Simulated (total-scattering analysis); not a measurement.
# G(r) of liquid sulfolane

Liquid sulfolane at 440 K, in a periodic box of 825 atoms; classical molecular dynamics, MMFF94 bonds, angles, torsions, charges and radii (Halgren, J. Comput. Chem. 17, 490 (1996)) in harmonic and 12-6 forms. The density is 1.26 g/cm³, the mean pressure 0.4 GPa at fixed volume. All curves are averages over 8.4 ps.

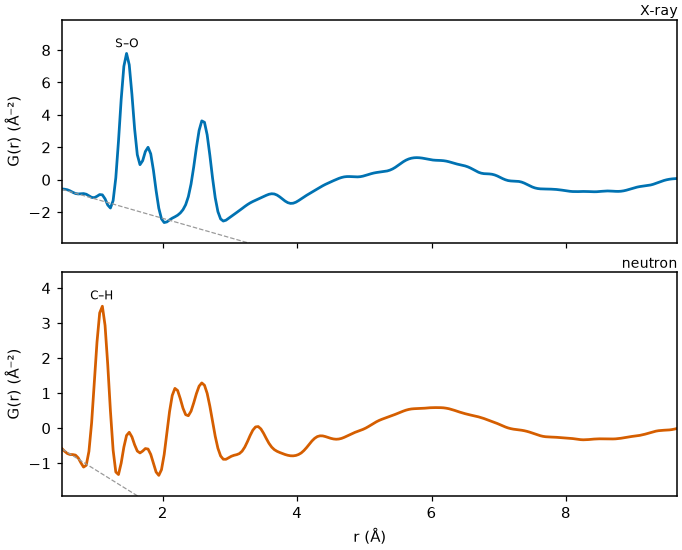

In the X-ray curve the peak at 1.46 Å comes mainly from S–O pairs. In the neutron curve the peak at 1.09 Å comes mainly from C–H pairs. X-rays bring out C–S (19 % of their weight at Q = 0, 2 % for neutrons), neutrons H–H (32 % against 2 %). Hydrogen is taken as deuterium. The dashed line is −4πρ₀r, with 0.0947 atoms per Å³; G(r) runs along it at small r, where there are no pairs. The curves include the broadening of a measurement up to Q = 25 Å⁻¹ with a Lorch window.

The run (LAMMPS, dynamics of 48300 steps in all, H8C4SO2, 825 atoms) took 4.2 min on 1 thread of Arm Neoverse N1, shared host.

[The MMFF94 radii named for the starting cell were scaled by 0.96; in molecules described by MMFF94, hydrogen bound to N, O or S took a small fixed 12-6 site in their place.]
